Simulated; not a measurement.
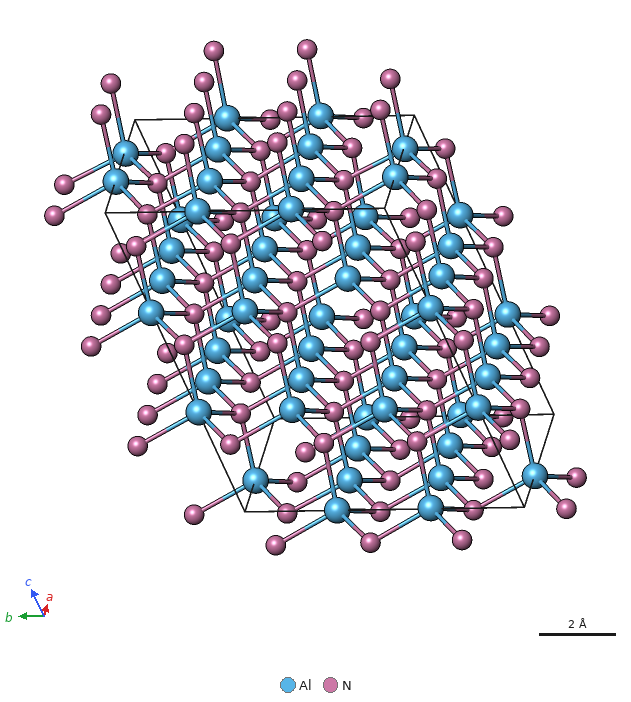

*The structure as given in the input (ball-and-stick view of the cell of the calculation, seen at an oblique angle; bonded neighbours outside the cell are drawn too). An atom can appear more than once, as a periodic image.*

Near neighbours in the periodic cell (some may lie outside the picture): Al has 4 N at 1.83 to 1.97 Å; N has 4 Al at 1.83 to 1.97 Å; N has 3 Al at 1.83 to 1.93 Å.

# Geometry relaxation of Al$_{26}$N$_{27}$ (part 1 of 3)

Al$_{26}$N$_{27}$ (defect cell, 53 atoms in the cell), computed with DFT PBE, scalar-relativistic, plane waves, PAW, spin-polarised.

The structure derives from a Materials Project entry.

## What the program printed
```
settings of this run that can trade accuracy for cost: output.eigenvalues: false. Do not mix this run's numbers with those of runs without the same settings; the input reference describes each key
Engine: dft, aarch64-unknown-linux-gnu
Pseudopotentials: kind: paw
Pseudopotential: Al, paw, valence charge 3, recommended cutoff 420 eV (normal), Al.paw
Pseudopotential: N, paw, valence charge 5, recommended cutoff 420 eV (normal), N.paw
Functional definition: PBE
  parameter kappa = 0.804
  parameter beta = 0.06672455060314922
  exchange = pbe_x(kappa = kappa, mu = beta*pi^2/3)
  correlation = pbe_c(beta = beta)
Crystal: 53 atoms, lattice volume = 562.533 Å³
Basis set: ecut = 420 eV, 10969 PW (Γ), exchange–correlation on 128×128×128 points (8 copies of the dense FFT grid, shifted against one another)
Bands: 161, of which v1, the nominal top of the filled ones, is band 107 counted from 1 (106 counted from 0)
Symmetry: 1 space group operations
Space group: P1 (ITA 1), of the structure as read, at distance tolerance 8.3e-5 Å
Magnetic group: BNS 1.1 (UNI 1), of the structure as read, at distance tolerance 8.3e-5 Å
k-points: 8
Non-local potential: Al, projectors of the file, l = 0: 2, l = 1: 2, l = 2: 1
Non-local potential: N, projectors of the file, l = 0: 2, l = 1: 2, l = 2: 1
PAW form: soft (Blöchl's): semilocal exchange-correlation on the pseudo side does not see the compensation charge
PAW one-centre angular grid: Al, 110 points (default); XC on 64 Gauss nodes
PAW one-centre angular grid: N, 110 points (default); XC on 64 Gauss nodes
Initial density: superposition of atomic densities (chi_scale 0.1, normalization cell, long waves kept (reshape's long-wave potential 0.14 eV rms))
Starting moments: Σ|m| = 2 μB on 4 of 53 sites
Initial wavefunctions: pseudopotential atomic-orbital guess
Functional: x = pbe(κ = 0.804, μ = 0.2195149727645171), c = pbe(β = 0.06672455060314922)
SCF iter   1: F=—  HF=-24442.119913 eV  |F-HF|=—  |Δ(HF+E_count)|=         —  Δρ=6.98e-2 (↑6.80e-2 ↓6.98e-2)  dr2=1.27e2  dr2_m=3.39e-1  M=2.057 μB ∫|m|=2.184 μB  β_m=0.30  ethr=3.10e-3  ⟨swp⟩=5.4  Hψ=10483  notcnv=0  defer=415
preconditioner: auto → Kerker (q_TF=auto, 2.321 Å⁻¹)  [metal: Δε(μ)=0.018 eV  Ē_g=14.154 eV  σ=0.050 eV  W_gap=0.21  n_scr=112 (ndim 8)  ℏωp=22.8 eV  f_vac=0.000  D(μ)=9.30/eV (n_scr^D=58)]
spin=Collinear: Kerker preconditioning applied to the charge; magnetization (m = ρ↑ − ρ↓) channel mixes plain (no charge-response kernel on spin).
SCF iter   2: F=—  HF=-24416.953183 eV  |F-HF|=—  |Δ(HF+E_count)|=    2.52e1  Δρ=3.97e-2 (↑3.82e-2 ↓3.97e-2)  dr2=4.16e1  dr2_m=3.38e-1  M=2.612 μB ∫|m|=2.707 μB  β_m=1.00  ethr=3.10e-3  ⟨swp⟩=2.1  Hψ=4802  notcnv=0  defer=754
SCF iter   3: F=—  HF=-24406.453778 eV  |F-HF|=—  |Δ(HF+E_count)|=    1.05e1  Δρ=1.88e-2 (↑1.79e-2 ↓1.88e-2)  dr2=4.85e0  dr2_m=4.80e-2  M=2.993 μB ∫|m|=3.108 μB  β_m=1.00  ethr=3.10e-3  ⟨swp⟩=2.8  Hψ=3970  notcnv=0  defer=754
SCF iter   4: F=—  HF=-24406.005529 eV  |F-HF|=—  |Δ(HF+E_count)|=   4.48e-1  Δρ=1.30e-2 (↑1.29e-2 ↓1.30e-2)  dr2=2.37e0  dr2_m=2.84e-3  M=3.000 μB ∫|m|=3.151 μB  β_m=0.30  ethr=2.28e-3  ⟨swp⟩=1.8  Hψ=3032  notcnv=0  defer=742
SCF iter   5: F=—  HF=-24405.824042 eV  |F-HF|=—  |Δ(HF+E_count)|=   1.81e-1  Δρ=3.56e-3 (↑2.87e-3 ↓3.56e-3)  dr2=3.22e-1  dr2_m=7.95e-3  M=3.000 μB ∫|m|=3.152 μB  β_m=0.30  ethr=1.11e-3  ⟨swp⟩=2.3  Hψ=2537  notcnv=0  defer=743
SCF iter   6: F=—  HF=-24405.820981 eV  |F-HF|=—  |Δ(HF+E_count)|=   3.06e-3  Δρ=1.85e-3 (↑1.85e-3 ↓1.68e-3)  dr2=1.31e-1  dr2_m=2.73e-3  M=3.000 μB ∫|m|=3.154 μB  β_m=0.30  ethr=1.51e-4  ⟨swp⟩=2.0  Hψ=3169  notcnv=0  defer=748
SCF iter   7: F=—  HF=-24405.825350 eV  |F-HF|=—  |Δ(HF+E_count)|=   4.37e-3  Δρ=1.48e-3 (↑1.48e-3 ↓1.40e-3)  dr2=8.46e-2  dr2_m=1.15e-3  M=3.000 μB ∫|m|=3.153 μB  β_m=1.00  ethr=6.16e-5  ⟨swp⟩=2.0  Hψ=3043  notcnv=0  defer=752
SCF iter   8: F=—  HF=-24405.810145 eV  |F-HF|=—  |Δ(HF+E_count)|=   1.52e-2  Δρ=8.88e-4 (↑7.70e-4 ↓8.88e-4)  dr2=1.48e-2  dr2_m=7.18e-4  M=3.000 μB ∫|m|=3.158 μB  β_m=0.30  ethr=3.97e-5  ⟨swp⟩=2.1  Hψ=3534  notcnv=0  defer=752
SCF iter   9: F=—  HF=-24405.810633 eV  |F-HF|=—  |Δ(HF+E_count)|=   4.88e-4  Δρ=6.24e-4 (↑6.02e-4 ↓6.24e-4)  dr2=7.18e-3  dr2_m=3.74e-4  M=3.000 μB ∫|m|=3.158 μB  β_m=0.30  ethr=6.93e-6  ⟨swp⟩=1.4  Hψ=2143  notcnv=0  defer=754
SCF iter  10: F=—  HF=-24405.812232 eV  |F-HF|=—  |Δ(HF+E_count)|=   1.60e-3  Δρ=3.08e-4 (↑3.08e-4 ↓2.76e-4)  dr2=1.53e-3  dr2_m=1.87e-4  M=3.000 μB ∫|m|=3.158 μB  β_m=0.30  ethr=3.37e-6  ⟨swp⟩=2.1  Hψ=3268  notcnv=0  defer=754
SCF iter  11: F=—  HF=-24405.813029 eV  |F-HF|=—  |Δ(HF+E_count)|=   7.97e-4  Δρ=2.88e-4 (↑1.67e-4 ↓2.88e-4)  dr2=5.49e-4  dr2_m=1.82e-4  M=3.000 μB ∫|m|=3.159 μB  β_m=0.30  ethr=7.19e-7  ⟨swp⟩=2.2  Hψ=3143  notcnv=0  defer=754
Mixer restart at iter 11: flushing history
spin-set hold released at iteration 11 (site moments contracting): the magnetisation degrees of freedom join the quasi-Newton model from the next iteration; the mixer history was flushed
SCF iter  12: F=—  HF=-24405.813241 eV  |F-HF|=—  |Δ(HF+E_count)|=   2.12e-4  Δρ=2.09e-4 (↑1.35e-4 ↓2.09e-4)  dr2=3.25e-4  dr2_m=1.07e-4  M=3.000 μB ∫|m|=3.159 μB  β_m=0.65  ethr=2.58e-7  ⟨swp⟩=1.5  Hψ=1976  notcnv=0  defer=754
preconditioner: auto → Resta (q_TF=auto, 2.321 Å⁻¹)  ε∞=4.0  [insulator: Δε(μ)=0.377 eV  Ē_g=13.141 eV  σ=0.050 eV  W_gap=1.00  n_scr=112 (ndim 8)  ℏωp=22.8 eV  f_vac=0.000  D(μ)=0.00/eV (n_scr^D=0)  ε∞_Penn≈4.0]
spin=Collinear: Resta preconditioning applied to the charge; magnetization (m = ρ↑ − ρ↓) channel mixes plain (no charge-response kernel on spin).
SCF iter  13: F=—  HF=-24405.813497 eV  |F-HF|=—  |Δ(HF+E_count)|=   2.56e-4  Δρ=8.24e-5 (↑3.03e-5 ↓8.24e-5)  dr2=1.10e-4  dr2_m=8.41e-6  M=3.000 μB ∫|m|=3.161 μB  β_m=0.67  ethr=1.53e-7  ⟨swp⟩=2.0  Hψ=3364  notcnv=0  defer=754
SCF iter  14: F=-24405.813479 eV  HF=-24405.813486 eV  |F-HF|=6.83e-6  |Δ(HF+E_count)|=   1.14e-5  Δρ=2.96e-5 (↑2.33e-5 ↓2.96e-5)  dr2=1.38e-5  dr2_m=5.53e-7  M=3.000 μB ∫|m|=3.161 μB  ethr=2.93e-8  ⟨swp⟩=2.0  Hψ=6930  notcnv=0
SCF 1 converged in 14 iterations: F = -24405.813479 eV  dr2 = 1.38e-5
  greatest PAW one-centre occupation: 0.813 electrons in one spin orbital (limit 2), on the N atom at site 46 (counted from 0), in its partial waves of l = 0
relax step   1: F+E_penalty+E_count = -24405.81347894 eV  Δ(F+E_penalty+E_count) = +0.000e0 eV  max|allowed force component| = 1.841e0 eV/Å  Δτ_max = 0.0000 Å  (14 SCF iters, dr2 threshold 6.25e-5 eV, accepted)
Initial density: handed on by an earlier stage of this run
Starting moments: Σ|m| = 2 μB on 4 of 53 sites; this step starts from the density that it was given
Initial wavefunctions: those handed on with the density
iter 1 solved again at ethr=1.99e-4 eV; its pass at ethr=3.10e-3 eV (dr2=4.23e-1 eV) is discarded
SCF iter   1: F=—  HF=-24406.409199 eV  |F-HF|=—  |Δ(HF+E_count)|=         —  Δρ=1.14e-2 (↑4.02e-3 ↓1.14e-2)  dr2=4.27e-1  dr2_m=2.07e-1  M=3.000 μB ∫|m|=3.168 μB  β_m=0.30  ethr=1.99e-4  ⟨swp⟩=1.1  Hψ=9489  notcnv=0  defer=753
preconditioner: auto → Resta (q_TF=auto, 2.321 Å⁻¹)  ε∞=4.0  [insulator: Δε(μ)=0.324 eV  Ē_g=13.146 eV  σ=0.050 eV  W_gap=1.00  n_scr=112 (ndim 8)  ℏωp=22.8 eV  f_vac=0.000  D(μ)=0.00/eV (n_scr^D=0)  ε∞_Penn≈4.0]
spin=Collinear: Resta preconditioning applied to the charge; magnetization (m = ρ↑ − ρ↓) channel mixes plain (no charge-response kernel on spin).
SCF iter   2: F=—  HF=-24406.498723 eV  |F-HF|=—  |Δ(HF+E_count)|=   8.95e-2  Δρ=7.86e-3 (↑2.77e-3 ↓7.86e-3)  dr2=1.86e-1  dr2_m=1.05e-1  M=3.000 μB ∫|m|=3.168 μB  β_m=0.61  ethr=1.99e-4  ⟨swp⟩=1.8  Hψ=2427  notcnv=0  defer=753
SCF iter   3: F=—  HF=-24406.646589 eV  |F-HF|=—  |Δ(HF+E_count)|=   1.48e-1  Δρ=1.35e-3 (↑7.11e-4 ↓1.35e-3)  dr2=2.02e-2  dr2_m=2.14e-3  M=3.000 μB ∫|m|=3.173 μB  β_m=0.59  ethr=8.73e-5  ⟨swp⟩=2.5  Hψ=3531  notcnv=0  defer=753
SCF iter   4: F=—  HF=-24406.648320 eV  |F-HF|=—  |Δ(HF+E_count)|=   1.73e-3  Δρ=5.19e-4 (↑3.35e-4 ↓5.19e-4)  dr2=3.05e-3  dr2_m=3.23e-4  M=3.000 μB ∫|m|=3.173 μB  β_m=0.67  ethr=9.50e-6  ⟨swp⟩=2.0  Hψ=3941  notcnv=0  defer=754
SCF iter   5: F=—  HF=-24406.648628 eV  |F-HF|=—  |Δ(HF+E_count)|=   3.07e-4  Δρ=1.97e-4 (↑1.41e-4 ↓1.97e-4)  dr2=7.56e-4  dr2_m=3.08e-5  M=3.000 μB ∫|m|=3.174 μB  β_m=0.61  ethr=1.43e-6  ⟨swp⟩=2.0  Hψ=3312  notcnv=0  defer=754
SCF iter   6: F=—  HF=-24406.648524 eV  |F-HF|=—  |Δ(HF+E_count)|=   1.04e-4  Δρ=6.13e-5 (↑4.76e-5 ↓6.13e-5)  dr2=6.47e-5  dr2_m=5.75e-6  M=3.000 μB ∫|m|=3.175 μB  β_m=0.71  ethr=3.55e-7  ⟨swp⟩=2.0  Hψ=3186  notcnv=0  defer=754
SCF iter   7: F=-24406.648508 eV  HF=-24406.648535 eV  |F-HF|=2.76e-5  |Δ(HF+E_count)|=   1.14e-5  Δρ=4.92e-5 (↑2.90e-5 ↓4.92e-5)  dr2=4.14e-5  dr2_m=1.57e-6  M=3.000 μB ∫|m|=3.175 μB  ethr=3.04e-8  ⟨swp⟩=3.0  Hψ=5892  notcnv=0
SCF 2 converged in 7 iterations: F = -24406.648508 eV  dr2 = 4.14e-5
  greatest PAW one-centre occupation: 0.810 electrons in one spin orbital (limit 2), on the N atom at site 50 (counted from 0), in its partial waves of l = 0
relax step   2: F+E_penalty+E_count = -24406.64850756 eV  Δ(F+E_penalty+E_count) = -8.350e-1 eV  max|allowed force component| = 8.360e-1 eV/Å  Δτ_max = 0.1336 Å  (7 SCF iters, dr2 threshold 1.00e-4 eV, accepted)
SCF iter   1: F=—  HF=-24406.809642 eV  |F-HF|=—  |Δ(HF+E_count)|=         —  Δρ=5.69e-3 (↑2.49e-3 ↓5.69e-3)  dr2=1.74e-1  dr2_m=4.72e-2  M=3.000 μB ∫|m|=3.161 μB  β_m=0.30  ethr=5.19e-4  ⟨swp⟩=3.8  Hψ=5287  notcnv=0  defer=754
preconditioner: auto → Resta (q_TF=auto, 2.321 Å⁻¹)  ε∞=4.0  [insulator: Δε(μ)=0.147 eV  Ē_g=13.161 eV  σ=0.050 eV  W_gap=0.96  n_scr=112 (ndim 8)  ℏωp=22.8 eV  f_vac=0.000  D(μ)=0.96/eV (n_scr^D=0)  ε∞_Penn≈4.0]
spin=Collinear: Resta preconditioning applied to the charge; magnetization (m = ρ↑ − ρ↓) channel mixes plain (no charge-response kernel on spin).
SCF iter   2: F=—  HF=-24406.816931 eV  |F-HF|=—  |Δ(HF+E_count)|=   7.29e-3  Δρ=3.81e-3 (↑1.56e-3 ↓3.81e-3)  dr2=6.19e-2  dr2_m=2.37e-2  M=3.000 μB ∫|m|=3.161 μB  β_m=0.53  ethr=8.18e-5  ⟨swp⟩=1.6  Hψ=3025  notcnv=0  defer=754
SCF iter   3: F=—  HF=-24406.842179 eV  |F-HF|=—  |Δ(HF+E_count)|=   2.52e-2  Δρ=1.30e-3 (↑4.95e-4 ↓1.30e-3)  dr2=1.52e-2  dr2_m=2.40e-3  M=3.000 μB ∫|m|=3.162 μB  β_m=0.49  ethr=2.91e-5  ⟨swp⟩=2.0  Hψ=3375  notcnv=0  defer=754
SCF iter   4: F=—  HF=-24406.843905 eV  |F-HF|=—  |Δ(HF+E_count)|=   1.73e-3  Δρ=3.88e-4 (↑2.36e-4 ↓3.88e-4)  dr2=8.91e-4  dr2_m=2.53e-4  M=3.000 μB ∫|m|=3.162 μB  β_m=0.56  ethr=7.12e-6  ⟨swp⟩=2.0  Hψ=3321  notcnv=0  defer=754
SCF iter   5: F=—  HF=-24406.844369 eV  |F-HF|=—  |Δ(HF+E_count)|=   4.64e-4  Δρ=1.67e-4 (↑9.85e-5 ↓1.67e-4)  dr2=2.16e-4  dr2_m=4.43e-5  M=3.000 μB ∫|m|=3.163 μB  β_m=0.65  ethr=4.18e-7  ⟨swp⟩=2.1  Hψ=3569  notcnv=0  defer=754
iter 6 did not close the SCF: its close was put off for a magnetic moment that had not settled (scf_convergence_deferred on its scf_iter line)
SCF iter   6: F=-24406.844436 eV  HF=-24406.844441 eV  |F-HF|=4.76e-6  |Δ(HF+E_count)|=   7.16e-5  Δρ=4.47e-5 (↑2.68e-5 ↓4.47e-5)  dr2=1.98e-5  dr2_m=3.63e-6  M=3.000 μB ∫|m|=3.163 μB  β_m=0.71  ethr=2.05e-8  ⟨swp⟩=2.5  Hψ=7773  notcnv=0
SCF iter   7: F=-24406.844438 eV  HF=-24406.844446 eV  |F-HF|=8.01e-6  |Δ(HF+E_count)|=   5.77e-6  Δρ=3.06e-5 (↑1.70e-5 ↓3.06e-5)  dr2=1.28e-5  dr2_m=1.15e-6  M=3.000 μB ∫|m|=3.163 μB  ethr=9.31e-9  ⟨swp⟩=1.1  Hψ=5972  notcnv=0
SCF 3 converged in 7 iterations: F = -24406.844438 eV  dr2 = 1.28e-5
relax step   3: F+E_penalty+E_count = -24406.84443844 eV  Δ(F+E_penalty+E_count) = -1.959e-1 eV  max|allowed force component| = 5.459e-2 eV/Å  Δτ_max = 0.0681 Å  (7 SCF iters, dr2 threshold 4.37e-5 eV, accepted)
SCF iter   1: F=—  HF=-24406.845600 eV  |F-HF|=—  |Δ(HF+E_count)|=         —  Δρ=5.58e-4 (↑2.10e-4 ↓5.58e-4)  dr2=2.15e-3  dr2_m=4.22e-4  M=3.000 μB ∫|m|=3.163 μB  β_m=0.30  ethr=9.06e-6  ⟨swp⟩=2.1  Hψ=4817  notcnv=0  defer=754
preconditioner: auto → Resta (q_TF=auto, 2.321 Å⁻¹)  ε∞=4.0  [insulator: Δε(μ)=0.162 eV  Ē_g=13.156 eV  σ=0.050 eV  W_gap=0.98  n_scr=112 (ndim 8)  ℏωp=22.8 eV  f_vac=0.000  D(μ)=0.62/eV (n_scr^D=0)  ε∞_Penn≈4.0]
spin=Collinear: Resta preconditioning applied to the charge; magnetization (m = ρ↑ − ρ↓) channel mixes plain (no charge-response kernel on spin).
SCF iter   2: F=—  HF=-24406.845541 eV  |F-HF|=—  |Δ(HF+E_count)|=   5.87e-5  Δρ=3.16e-4 (↑1.48e-4 ↓3.16e-4)  dr2=4.46e-4  dr2_m=1.69e-4  M=3.000 μB ∫|m|=3.163 μB  β_m=0.41  ethr=1.01e-6  ⟨swp⟩=1.9  Hψ=3118  notcnv=0  defer=754
SCF iter   3: F=—  HF=-24406.845655 eV  |F-HF|=—  |Δ(HF+E_count)|=   1.14e-4  Δρ=1.65e-4 (↑6.95e-5 ↓1.65e-4)  dr2=1.46e-4  dr2_m=4.96e-5  M=3.000 μB ∫|m|=3.163 μB  β_m=0.49  ethr=2.10e-7  ⟨swp⟩=2.0  Hψ=3244  notcnv=0  defer=754
SCF iter   4: F=—  HF=-24406.845698 eV  |F-HF|=—  |Δ(HF+E_count)|=   4.26e-5  Δρ=3.08e-5 (↑2.51e-5 ↓3.08e-5)  dr2=8.49e-6  dr2_m=1.62e-6  M=3.000 μB ∫|m|=3.163 μB  β_m=0.55  ethr=6.87e-8  ⟨swp⟩=2.0  Hψ=3368  notcnv=0  defer=754
SCF iter   5: F=—  HF=-24406.846120 eV  |F-HF|=—  |Δ(HF+E_count)|=   4.23e-4  Δρ=1.31e-5 (↑9.63e-6 ↓1.31e-5)  dr2=2.01e-6  dr2_m=2.06e-7  M=3.000 μB ∫|m|=3.163 μB  β_m=0.68  ethr=3.98e-9  ⟨swp⟩=2.0  Hψ=3287  notcnv=0  defer=754
SCF iter   6: F=—  HF=-24406.846121 eV  |F-HF|=—  |Δ(HF+E_count)|=   2.12e-7  Δρ=4.40e-6 (↑2.74e-6 ↓4.40e-6)  dr2=2.89e-7  dr2_m=1.98e-8  M=3.000 μB ∫|m|=3.163 μB  β_m=0.67  ethr=9.44e-10  ⟨swp⟩=2.0  Hψ=3317  notcnv=0  defer=754
SCF iter   7: F=—  HF=-24406.846121 eV  |F-HF|=—  |Δ(HF+E_count)|=   1.40e-8  Δρ=3.02e-6 (↑1.56e-6 ↓3.02e-6)  dr2=1.22e-7  dr2_m=9.71e-9  M=3.000 μB ∫|m|=3.163 μB  β_m=0.66  ethr=4.69e-11  ⟨swp⟩=3.9  Hψ=6302  notcnv=0
SCF iter   8: F=-24406.846121 eV  HF=-24406.846121 eV  |F-HF|=1.05e-8  |Δ(HF+E_count)|=   5.60e-9  Δρ=1.22e-6 (↑9.34e-7 ↓1.22e-6)  dr2=2.22e-8  dr2_m=1.34e-9  M=3.000 μB ∫|m|=3.163 μB  ethr=4.69e-11  ⟨swp⟩=3.0  Hψ=5712  notcnv=0
SCF 4 converged in 8 iterations: F = -24406.846121 eV  dr2 = 2.22e-8
relax step   4: F+E_penalty+E_count = -24406.84612055 eV  Δ(F+E_penalty+E_count) = -1.682e-3 eV  max|allowed force component| = 1.142e-2 eV/Å  Δτ_max = 0.0089 Å  (8 SCF iters, accepted)
```

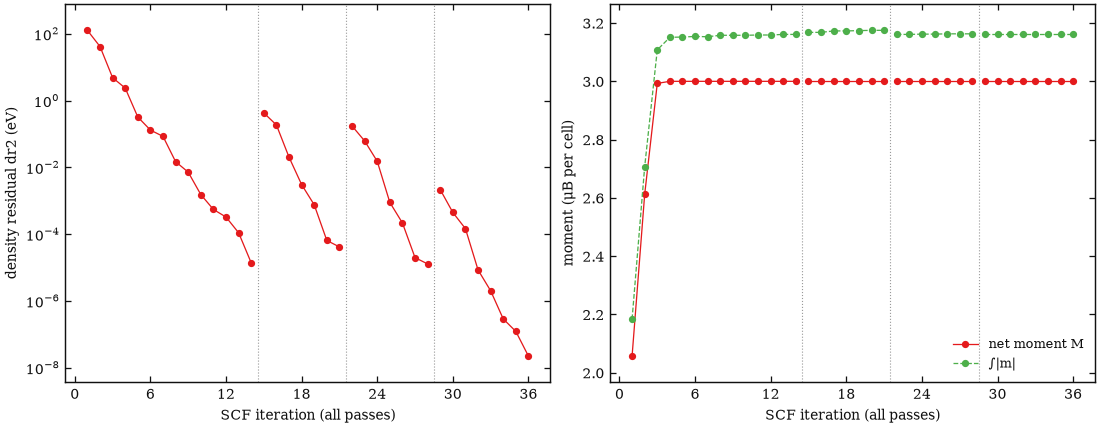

*Convergence of the self-consistent field: density residual dr2 and magnetic moment against the SCF iteration. The dotted lines part the SCF passes of the relaxation: geometry steps, rejected trials and re-solves on a re-selected basis.*

The passes take 14, 7, 7 and 8 iterations. The net moment goes from 2.1 to 3.0 μB per cell.

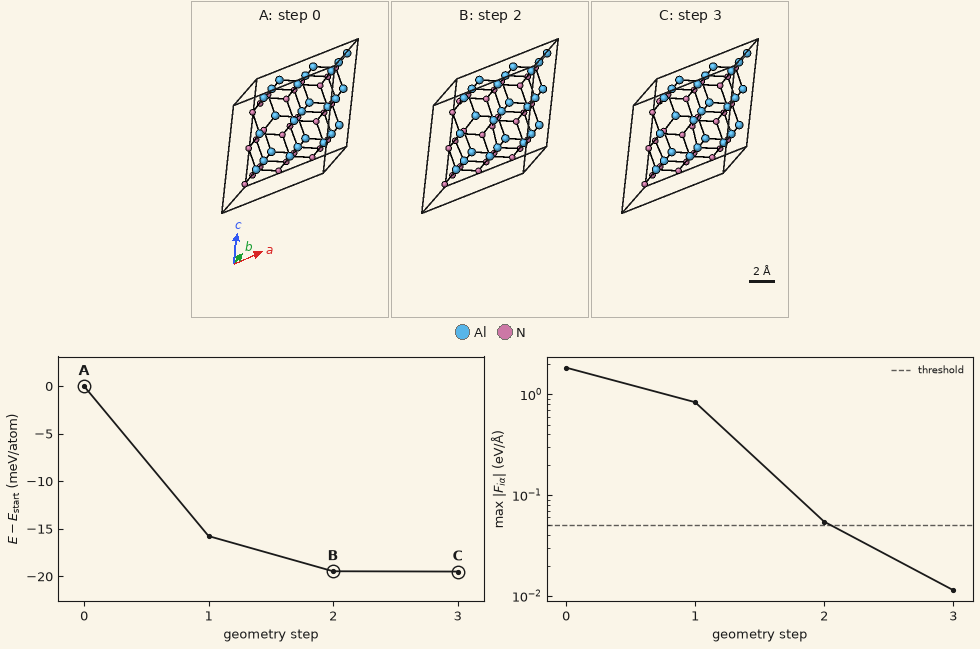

*Frames of the relaxation (ball-and-stick view of the cell of the calculation (origin shifted), seen slightly off an axis) above the curves, on which the letters mark them (the first geometry is step 0 here and step 1 in the log).*

Time and hardware: the run behind this (53 atoms in its input) needed 2.1 min on 4 threads of Arm Neoverse V1, with a peak memory of 2.7 GiB. Launch command: `dft run input.yaml --threads 4 --pin off --max-ram 10240MiB --backend cpu --events-out ev --progress --plain --runs-dir out`. The host was shared, and the program was a development build.
